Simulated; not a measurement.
# Band gap of InSe (layers cut from the bulk crystal) from density functionals to GW

Wanted: a ladder of band gaps for InSe (layers cut from the bulk crystal), from density functionals to G0W0.

Method: density functionals, hybrids and G0W0, plane waves, PAW.

### 1. Starting point

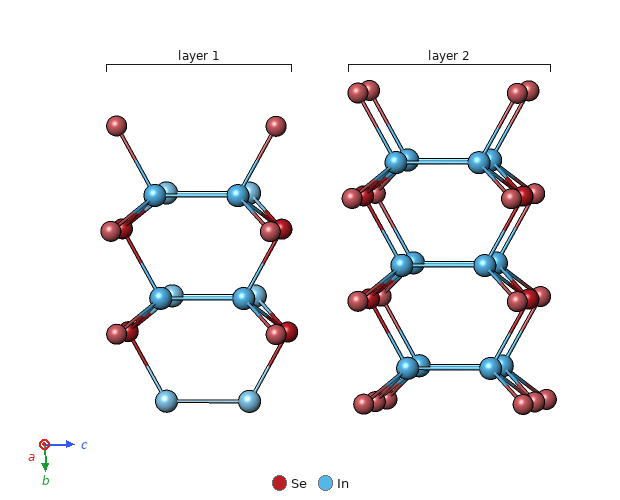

Start, viewed from the side, with the c axis across the page; selenium red, indium blue. 1×2×1 cells are drawn. Some periodic images of atoms are drawn too.

The cell holds 8 atoms: 4 Se and 4 In. Its edges and angles: a = 4.033 Å, b = 4.033 Å, c = 50.600 Å, α = 90.0°, β = 90.0°, γ = 120.0°. It derives from InSe. Regions: layer 1, 4 atoms (2 Se and 2 In); layer 2, 4 atoms (2 Se and 2 In). Vacuum lies along c.

The structure was relaxed with PBE-D3(BJ). At the settings of the band run the largest force is still 0.08 eV/Å. The runs that relaxed it are not among those shown. The default PAW set here is soft_2. Its files were made with PBE. The Coulomb interaction is cut off across the vacuum.

### 2. PBE on the 6×6×1 mesh

Levels along a band path and on the mesh show where this functional puts the band edges.

This step: DFT, PBE, plane waves, PAW.

input.yaml reads:

```yaml
crystal:
  lattice:
    - [4.0332661517, 0.0, 0.0]
    - [-2.0166330758, 3.4929109476, 0.0]
    - [0.0, 0.0, 50.6]
  atoms:
    - { symbol: Se, position: [0.3333333333, 0.6666666667, 0.3646777383] }
    - { symbol: In, position: [0.6666666667, 0.3333333333, 0.3901887342] }
    - { symbol: In, position: [0.6666666667, 0.3333333333, 0.4454208876] }
    - { symbol: Se, position: [0.3333333333, 0.6666666667, 0.4708554273] }
    - { symbol: Se, position: [0.6666666667, 0.3333333333, 0.5291778991] }
    - { symbol: In, position: [0.0, 0.0, 0.5545785117] }
    - { symbol: In, position: [0.0, 0.0, 0.6098095269] }
    - { symbol: Se, position: [0.6666666667, 0.3333333333, 0.6353222617] }
  periodic: [true, true, false]
kpoints:
  mp_grid: { grid: [6, 6, 1] }
  band_path:
    path:
      - [0, 0, 0]
      - [0.5, 0, 0]
      - [0.3333333333333, 0.3333333333333, 0]
      - [0, 0, 0]
    npoints: 10
hamiltonian:
  xc: pbe
scf:
  occupations: { method: fermi_dirac, width: 0.02 }
  n_extra_bands: 6
output:
  eigenvalues: true
  forces: true
  stress: true
  write_density: true
  write_potential: true
  elf: true
  volumetric_format: npy
```

Launch:

```
dft run input.yaml --threads 3 --pin off --max-ram 92160MiB --backend cuda --events-out ev --progress --plain --runs-dir out --devices 1 --max-vram 13GiB
```

Numbers of over 12 decimals in the logs are rounded to 6 here.

What it wrote:

```text
scf.n_extra_bands = 6 over 58 filled bands (N_el = 116.0): the run solves 64 bands
GPUs: using 1 of 1 available (devices: 1).
Engine: dft, x86_64-unknown-linux-gnu
Pseudopotentials: kind: paw
Pseudopotential: Se, paw, valence charge 16, recommended cutoff 420 eV (normal), Se.paw
Pseudopotential: In, paw, valence charge 13, recommended cutoff 420 eV (normal), In.paw
Functional definition: PBE
  parameter kappa = 0.804
  parameter beta = 0.066725
  exchange = pbe_x(kappa = kappa, mu = beta*pi^2/3)
  correlation = pbe_c(beta = beta)
device memory: the entry about to start is reckoned to put 6.7 GiB on a device that reports 54.7 GiB free (of which the cap on the GPU budget leaves the run 13.0 GiB)
GPU FFT provider: cuFFT
GPU libraries: cuBLAS 13.8.2, cuFFT 12.4.0, cuSOLVER 12.3.4
Crystal: 8 atoms, lattice volume = 712.845 Å³
Basis set: ecut = 420 eV, 13993 PW (Γ), exchange–correlation on 54×54×720 points (8 copies of the dense FFT grid, shifted against one another)
Bands: 64, of which v1, the nominal top of the filled ones, is band 58 counted from 1 (57 counted from 0)
Symmetry: 6 space group operations
Space group: P3m1 (ITA 156), of the structure as read, at distance tolerance 8.9e-5 Å
k-points: 7 of 36 (time reversal used)
Non-local potential: Se, projectors of the file, l = 0: 2, l = 1: 2, l = 2: 3, l = 3: 1
Non-local potential: In, projectors of the file, l = 0: 2, l = 1: 2, l = 2: 2, l = 3: 2
PAW form: soft (Blöchl's): semilocal exchange-correlation on the pseudo side does not see the compensation charge
PAW one-centre angular grid: Se, 590 points (default); XC on 64 Gauss nodes
PAW one-centre angular grid: In, 590 points (default); XC on 64 Gauss nodes
Initial density: superposition of atomic densities (neutral atoms: chi_scale 0, normalization atom), corrected by the library's trained network
Initial wavefunctions: pseudopotential atomic-orbital guess
GPU buffer pool allocated for 262440 grid points (all kernels)
GPU transforms: local potential and band sums: pruned to the plane-wave sphere, on 27×27×360
Functional: x = pbe(κ = 0.804, μ = 0.219515), c = pbe(β = 0.066725)
SCF iter   1: F=—  HF=-44271.810454 eV  |F-HF|=—  |Δ(HF+E_count)|=         —  Δρ=1.18e-3  dr2=7.25e-2  ethr=1.77e-3  ⟨swp⟩=10.0  Hψ=2248  notcnv=0
preconditioner: auto → Resta (q_TF=auto, 2.016 Å⁻¹)  ε∞=1.9  [insulator: Δε(μ)=1.087 eV  Ē_g=12.697 eV  σ=0.020 eV  W_gap=1.00  n_scr=122 (ndim 8)  ℏωp=12.1 eV  f_vac=0.664  D(μ)=0.00/eV (n_scr^D=0)  ε∞_Penn≈1.9  vacuum switching on, ρ_ref=1.2e-2 e/Å³]
SCF iter   2: F=—  HF=-44271.817029 eV  |F-HF|=—  |Δ(HF+E_count)|=   6.57e-3  Δρ=1.26e-3  dr2=1.65e-1  ethr=6.25e-5  ⟨swp⟩=4.0  Hψ=946  notcnv=0  defer=13
SCF iter   3: F=—  HF=-44271.800797 eV  |F-HF|=—  |Δ(HF+E_count)|=   1.62e-2  Δρ=3.38e-4  dr2=3.86e-3  ethr=6.25e-5  ⟨swp⟩=3.4  Hψ=551  notcnv=0  defer=13
SCF iter   4: F=—  HF=-44271.800582 eV  |F-HF|=—  |Δ(HF+E_count)|=   2.15e-4  Δρ=1.76e-4  dr2=3.76e-4  ethr=3.33e-6  ⟨swp⟩=3.0  Hψ=793  notcnv=0  defer=13
SCF iter   5: F=—  HF=-44271.800876 eV  |F-HF|=—  |Δ(HF+E_count)|=   2.94e-4  Δρ=7.03e-5  dr2=1.27e-4  ethr=3.24e-7  ⟨swp⟩=2.6  Hψ=751  notcnv=0  defer=13
SCF iter   6: F=—  HF=-44271.800723 eV  |F-HF|=—  |Δ(HF+E_count)|=   1.53e-4  Δρ=4.89e-5  dr2=1.97e-4  ethr=1.10e-7  ⟨swp⟩=2.7  Hψ=645  notcnv=0  defer=13
SCF iter   7: F=—  HF=-44271.800859 eV  |F-HF|=—  |Δ(HF+E_count)|=   1.36e-4  Δρ=1.20e-5  dr2=1.31e-6  ethr=1.10e-7  ⟨swp⟩=2.0  Hψ=500  notcnv=0  defer=13
SCF iter   8: F=—  HF=-44271.801271 eV  |F-HF|=—  |Δ(HF+E_count)|=   4.12e-4  Δρ=8.68e-6  dr2=5.36e-7  ethr=1.13e-9  ⟨swp⟩=3.1  Hψ=945  notcnv=0  defer=13
SCF iter   9: F=—  HF=-44271.801271 eV  |F-HF|=—  |Δ(HF+E_count)|=   5.21e-7  Δρ=4.63e-6  dr2=3.13e-7  ethr=4.62e-10  ⟨swp⟩=2.3  Hψ=764  notcnv=0  defer=13
SCF iter  10: F=-44271.801271 eV  HF=-44271.801271 eV  |F-HF|=6.69e-8  |Δ(HF+E_count)|=   1.56e-8  Δρ=2.57e-6  dr2=8.63e-8  ethr=8.62e-11  ⟨swp⟩=20.3  Hψ=4509  notcnv=0
SCF 1 converged in 10 iterations: F = -44271.801271 eV  dr2 = 8.63e-8
[...]
device memory: the entry about to start is reckoned to put 4.8 GiB on a device that reports 49.8 GiB free (of which the cap on the GPU budget leaves the run 13.0 GiB)
NSCF: frozen V_eff on 31 k-points
SCF converged after 10 iterations
Free energy (F): -44271.801271 eV
Harris-Foulkes:  -44271.801271 eV  (|F-HF|=6.69e-8)
Internal energy: -44271.801271 eV  (E = F + TS)
E sigma→0 (E₀):  -44271.801271 eV
Fermi energy:    -5.117683 eV
--- Per-component energies (eV) ---
  E_band       = -3271.835352
  E_kinetic    = 1444.194196
  E_local      = -637635.848380  (includes V_loc(G=0)·N_el)
  E_nonlocal   = -914.110707
  E_hartree    = 317480.381246
  E_xc         = -1276.810510
  E_vxc        = -788.111586  (∫ρ·V_xc dr)
  E_paw        = -24265.531205  (= ΣΔE_a)
  E_vpaw       = -338.660809  (= ΣTr[D̂ρ^β])
  E_aug_tail   = -0.002302  (compensation charges beyond the density's cutoff)
  E_ewald      = 300895.926391
  E_smearing   = -0.000000  (= −TS)
  E_closure    = 0.000000  (closes the sum)
  Σ components = -44271.801271   (vs F -44271.801271, Δ=0.00e0)
--- Forces (eV/Å), atoms counted from 1 ---
  atom   1  Se     0.00000000    -0.00000000    -0.07637330
  atom   2  In    -0.00000000     0.00000000    -0.06627218
  atom   3  In    -0.00000000     0.00000000    -0.00400183
  atom   4  Se     0.00000000    -0.00000000    -0.02337283
  atom   5  Se     0.00000000    -0.00000000     0.01975420
  atom   6  In    -0.00000000     0.00000000     0.00766969
  atom   7  In    -0.00000000     0.00000000     0.06609643
  atom   8  Se     0.00000000     0.00000000     0.07649525
  max |Σ_I F_I| component: 4.57e-6 eV/Å
--- 2D stress c σ (N/m, compression-positive) ---
        2.537037      -0.000000       0.000000
       -0.000000       2.537037       0.000000
        0.000000       0.000000       0.000000
  P = ½ c Tr σ = 2.5370 N/m
--- Band table (eV; the first three rows and the last of 7) ---
  k-point 0: bands = [... 54 lower, -6.4078, -6.3560, -6.3560, -5.6916, -4.5949, -3.8822, -3.1677, -3.0948, ... 2 higher]
  k-point 1: bands = [... 54 lower, -6.6898, -6.6010, -6.1434, -5.6779, -3.5630, -3.3198, -2.5210, -2.4395, ... 2 higher]
  k-point 2: bands = [... 54 lower, -7.1650, -7.0431, -6.4198, -6.2627, -3.6529, -3.5204, -3.3305, -3.1618, ... 2 higher]
  k-point 6: bands = [... 54 lower, -7.3822, -7.2604, -7.0697, -6.9051, -3.4912, -3.4041, -2.9004, -2.8606, ... 2 higher]
```

Elapsed: 7.1 s, on 1 × NVIDIA H100 80GB HBM3 (shared by 6 runs) with 3 threads of AMD EPYC 7R13 (Zen 3), shared host; peak memory 1.3 GiB.

Numbers from this step:

```
filled bands                    : 58
gap                             : 1.031 eV
valence top at                  : k = (0.067, 0.067, 0.000)
conduction bottom at            : Γ
least direct gap                : 1.097 eV
cell height                     : 50.60 Å
thickness between outer atoms   : 13.69 Å
ionisation potential (top face) : 5.627 eV
electron affinity (top face)    : 4.597 eV
```

Over mesh and path the gap is 1.031 eV, from k = (0.067, 0.067, 0.000) to k = Γ. The least direct gap found is 1.097 eV, at k = Γ. On the 6×6×1 mesh alone the same run gives 1.083 eV, so that mesh misses an edge of PBE: 1.083 − 1.031 = +0.052 eV.

### 3. PBE+SOC on the 6×6×1 mesh

This run has two-component orbitals with spin-orbit coupling.

This step: DFT, PBE with spin-orbit coupling, plane waves, PAW.

input.yaml, the sections that differ from step 2:

```yaml
kpoints:
  mp_grid: { grid: [6, 6, 1] }
  band_path:
    path:
      - [0.0, 0.0, 0.0]
      - [0.5, 0.0, 0.0]
      - [0.3333333333, 0.3333333333, 0.0]
      - [0.0666666667, 0.0666666667, 0.0]
    npoints: 1
scf:
  occupations: { method: fermi_dirac, width: 0.02 }
  n_extra_bands: 12
magnetization:
  noncollinear: true
  spin_orbit: true
output:
  eigenvalues: true
  forces: true
  stress: true
# crystal, hamiltonian: as in step 2
```

What it wrote:

```text
[...]
GPUs: using 1 of 1 available (devices: 1).
[...]
non-collinear run that drives no moment, with spin-orbit: no starting moment large enough to seed its density (crystal.atoms[].spin), no starting occupations that ask for one, no magnetisation constraint and no magnetic field, so the semilocal B_xc is pinned to zero
[...]
GPU FFT provider: cuFFT
GPU libraries: cuBLAS 13.8.2, cuFFT 12.4.0, cuSOLVER 12.3.4
Crystal: 8 atoms, lattice volume = 712.845 Å³
Basis set: ecut = 420 eV, 13993 PW (Γ), exchange–correlation on 54×54×720 points (8 copies of the dense FFT grid, shifted against one another)
Bands: 128, of which v1, the nominal top of the filled ones, is band 116 counted from 1 (115 counted from 0)
Symmetry: 6 space group operations + 6 with time reversal
[...]
k-points: 7 of 36 (time reversal used)
[...]
atom   4  Se     0.00000000    -0.00000000    -0.02701376
  atom   5  Se     0.00000000    -0.00000000     0.02342673
  atom   6  In    -0.00000000     0.00000000     0.01295822
  atom   7  In    -0.00000000    -0.00000000     0.06051372
  atom   8  Se     0.00000000     0.00000000     0.07303553
  max |Σ_I F_I| component: 2.32e-5 eV/Å
--- 2D stress c σ (N/m, compression-positive) ---
        2.490509      -0.000000       0.000000
       -0.000000       2.490509       0.000000
        0.000000       0.000000       0.000000
  P = ½ c Tr σ = 2.4905 N/m
--- Band table (eV; the first three rows and the last of 7) ---
  k-point 0: bands = [... 112 lower, -6.2098, -6.2098, -5.6487, -5.6487, -4.5855, -4.5855, -3.8749, -3.8749, ... 8 higher]
  k-point 1: bands = [... 112 lower, -6.1151, -6.1133, -5.6609, -5.6555, -3.5544, -3.5540, -3.3156, -3.3110, ... 8 higher]
  k-point 2: bands = [... 112 lower, -6.4046, -6.3979, -6.2483, -6.2427, -3.6597, -3.6446, -3.5199, -3.5074, ... 8 higher]
  k-point 6: bands = [... 112 lower, -7.1150, -7.0185, -6.9340, -6.8708, -3.5035, -3.4669, -3.4066, -3.3884, ... 8 higher]
[key lines of the parts left out:]
SCF converged after 13 iterations
Magnetization: |M| = 0.0000 μB,  M = (+0.0000, +0.0000, +0.0000) μB
Free energy (F): -44280.148875 eV
Fermi energy:    -5.101458 eV
```

The job ended after 8.9 s (1 × NVIDIA H100 80GB HBM3 (shared by 6 runs) with 3 threads; peak memory 1.4 GiB).

This step gave:

```yaml
gap: 1.014 eV
valence_top_at: k = (0.067, 0.067, 0.000)
conduction_bottom_at: Γ
least_direct_gap: 1.063 eV
cell_height: 50.60 Å
thickness_between_outer_atoms: 13.69 Å
ionisation_potential_top_face: 5.601 eV
electron_affinity_top_face: 4.587 eV
```

Over mesh and listed points the gap is 1.014 eV, from k = (0.067, 0.067, 0.000) to k = Γ. The least direct gap found is 1.063 eV, at k = Γ. On the 6×6×1 mesh alone the same run gives 1.063 eV, so that mesh misses an edge of PBE+SOC: 1.063 − 1.014 = +0.049 eV. PBE+SOC against PBE: 1.014 − 1.031 = −0.017 eV, with the same mesh, set of files (read in its fully relativistic form for the spin-orbit run) and cutoff, and both edges at the same k points. The spin-orbit run sees mesh and listed points alone, so its gap is an upper bound: the coupling can move an edge off these points, the more so as this crystal has no centre of inversion, and the change over the zone, its sign included where it is small, is not known.

### 4. HSE06 on the 6×6×1 mesh

HSE06 mixes in a quarter of exact exchange at short range.

This step: DFT, HSE06, plane waves, PAW.

Changes to input.yaml since step 3:

```diff
@@ -25,12 +25,7 @@
 hamiltonian:
-  xc: pbe
+  xc: hse06
 scf:
-  occupations: { method: fermi_dirac, width: 0.02 }
-  n_extra_bands: 12
-magnetization:
-  noncollinear: true
-  spin_orbit: true
+  occupations: { method: fixed }
+  n_extra_bands: 6
 output:
   eigenvalues: true
-  forces: true
-  stress: true
```

What it wrote:

```text
[...]
GPUs: using 1 of 1 available (devices: 1).
[...]
davidson cushion auto → on  (no smearing: the cushion is to keep the highest requested band from converging to the state above it; pin scf.eigensolver.cushion to override)
[...]
GPU FFT provider: cuFFT
GPU libraries: cuBLAS 13.8.2, cuFFT 12.4.0, cuSOLVER 12.3.4
Crystal: 8 atoms, lattice volume = 712.845 Å³
Basis set: ecut = 420 eV, 13993 PW (Γ)
[...]
k-point 0: bands = [... 54 lower, -6.9727, -6.9727, -6.9678, -6.1691, -4.3768, -3.6792, -2.9032, -2.8137, ... 2 higher]
  k-point 1: bands = [... 54 lower, -7.3396, -7.2401, -6.7018, -6.1996, -3.2990, -3.0417, -2.2720, -2.1685, ... 2 higher]
  k-point 2: bands = [... 54 lower, -7.8604, -7.7253, -6.9929, -6.8269, -3.5190, -3.2919, -3.1225, -2.9076, ... 2 higher]
  k-point 6: bands = [... 54 lower, -8.1085, -7.9866, -7.6800, -7.5242, -3.4219, -3.3493, -2.5684, -2.5410, ... 2 higher]
  the weakly bound empty levels are not read free of the cell's end (exact_exchange)
[key lines of the parts left out:]
Free energy (F): -44293.854657 eV
Fermi energy:    -6.169122 eV
```

Run time: 76 s. Hardware: 1 × NVIDIA H100 80GB HBM3 (shared by 6 runs) with 3 threads; peak memory 2.5 GiB; 2 min of CPU time.

This step gave:

| Quantity | Value |
| --- | --- |
| gap | 1.758 eV |
| valence top at | k = (0.067, 0.067, 0.000) |
| conduction bottom at | Γ |
| least direct gap | 1.792 eV |
| ionisation potential (top face) | 6.136 eV |
| electron affinity (top face) | 4.378 eV |
| exact-exchange fraction | 0.25 |

Over mesh and listed points the gap is 1.758 eV, from k = (0.067, 0.067, 0.000) to k = Γ. The least direct gap found is 1.792 eV, at k = Γ. On the 6×6×1 mesh alone the same run gives 1.792 eV, so that mesh misses an edge of HSE06: 1.792 − 1.758 = +0.034 eV. HSE06 against PBE: 1.758 − 1.031 = +0.727 eV, with the same mesh, files and cutoff, and both edges at the same k points.

(Continued in part 2 of 2.)

[Paths, hosts, dates, memory and timing lines, banners, echoed tables and standing remarks are left out of the program output.]

[Logs are printed without paths, hosts, clocks, repeated set-up lines and the standing remarks that a program may print on its own settings, such as how far it seeks lower states.]

[Runs of the session that timed out or met a known fault of the program may be left out.]

[Cells called generated may have been cut or substituted from an entry of the Crystallography Open Database or the Materials Project.]

[Hosts, paths, dates, database ids (printed as entryN), source tags and the programs' standing remarks are cut or masked in the printed files.]
